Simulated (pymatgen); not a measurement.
# Al₂O₃: powder lines of still and of vibrating atoms

Al₂O₃ (space group R3m, No. 160), a = 3.002 Å and c = 17.300 Å (computed by DFT). The lines were computed for Cu Kα radiation (1.5418 Å) by kinematic theory, once with the atoms at rest and then with B factors that average 1.14 Å², 2.27 Å² and 4.54 Å². Each pattern is scaled to its strongest line; the right panel compares each line with its height for atoms at rest, relative to the line at the lowest angle.

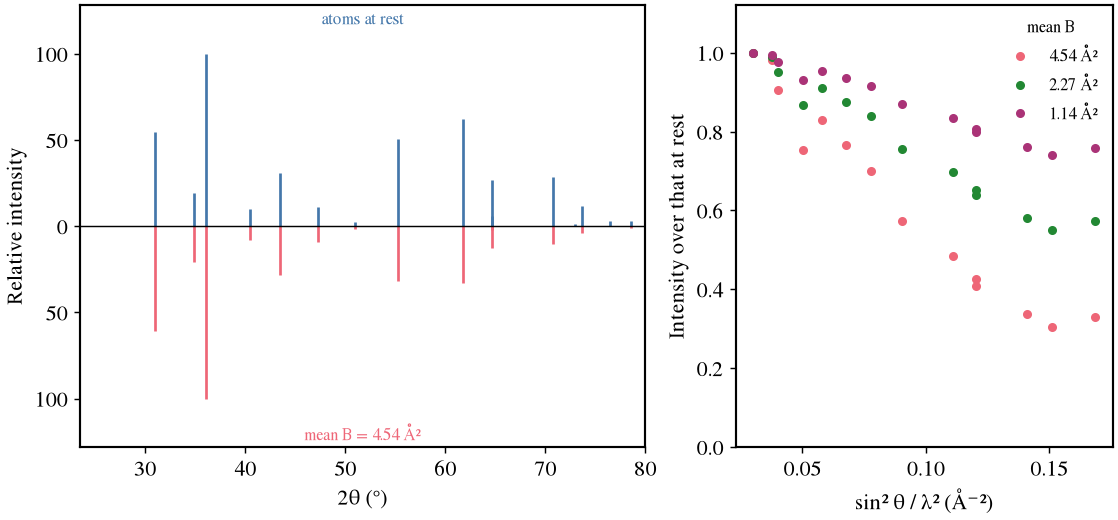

Thermal motion leaves every line where it is and weakens it by exp(−2B sin² θ/λ²), the more the higher the angle. (205) at 78.63°, the line at the highest angle that all runs share, keeps 33 % of its intensity when B averages 4.54 Å², measured against (006) at 31.02°. The formula with that mean B gives 28 %. The difference comes from the atoms' unlike B factors, which weigh differently in each line. This is not the usual form of Al₂O₃, which has the space group R3̄c.

Wall times of the underlying runs (pymatgen, X-ray powder pattern, Al2O3): 4 runs, 1.9 s each, on 1 thread of Arm Neoverse N1, shared host.
